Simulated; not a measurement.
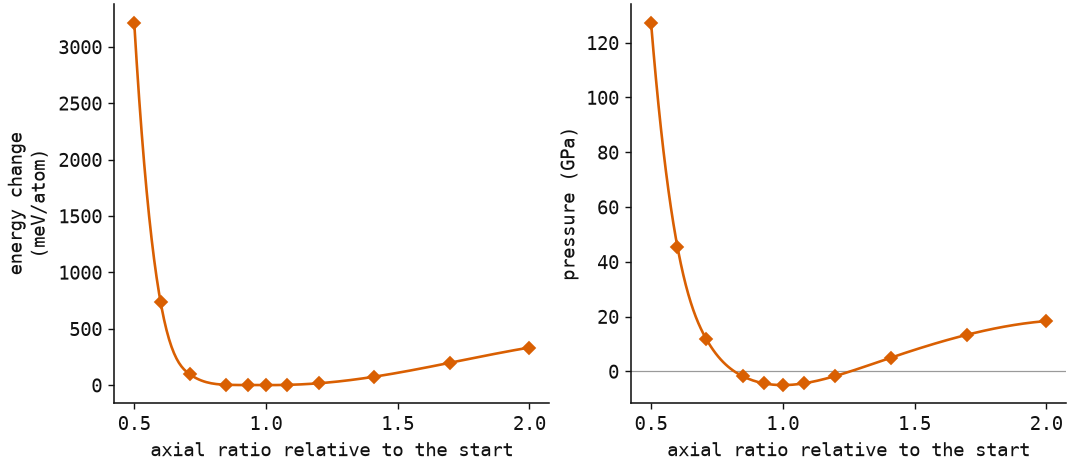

The figure shows the energy change and pressure against relative axial ratio for HgF₂, space group Fm-3m (No. 225).

The given structure:
```yaml
crystal:
  lattice:
    - [0.00000, 2.77000, 2.77000]
    - [2.77000, 0.00000, 2.77000]
    - [2.77000, 2.77000, 0.00000]
  atoms:
    - { symbol: Hg, position: [0.00000, 0.00000, 0.00000] }
    - { symbol: F, position: [0.25000, 0.25000, 0.25000] }
    - { symbol: F, position: [0.75000, 0.75000, 0.75000] }
```

How it was computed, with an electronic-structure code: deformation of a crystal at fixed volume, lengths along the axis scaled against those across it, fractional coordinates fixed, by plane-wave density functional theory with PAW datasets, free energies less that of the undisturbed cell, pressure positive in compression; scalar-relativistic. Level: LDA, no spin polarisation.

wave cutoff 420 eV; k mesh 10×10×10; occupations Gaussian; smearing width 0.05 eV; k shift (0, 0, 0) (mesh steps); start as given; path trigonal; axis direction (0.5774, 0.5774, 0.5774) (Cartesian unit vector).

### Where does the curve of the energy change have its lowest point?

The lowest computed point is at relative axial ratio 1.00 (0 meV/atom).

### How does the pressure vary with relative axial ratio?

It goes from 127 GPa at relative axial ratio 0.50 to 18 GPa at 2.00, not monotonically, with a low of −5 GPa at 1.00, and changes sign near 0.83 and 1.25.

Note: reference crystal is not relaxed.

The computed values:

```
axial ratio relative to the start  energy change (meV/atom)  pressure (GPa)
                             0.50                      3215             127
                             0.60                       737              46
                             0.71                        97              12
                             0.85                         3              -2
                             0.93                         1              -4
                             1.00                         0              -5
                             1.08                         2              -4
                             1.20                        16              -2
                             1.41                        74               5
                             1.70                       199              13
                             2.00                       333              18
```

Time and hardware: 11 of the runs behind this (LDA single point; inputs of 3 atoms) needed 2.8 to 7 s of wall time each (median 4.8 s), on one thread of Arm Neoverse V1. Launch command: `dft run input.yaml --threads 1 --pin off --max-ram 2560MiB --backend cpu --events-out ev --progress --plain --runs-dir out`. The hosts were shared with other jobs. The program was a development build.
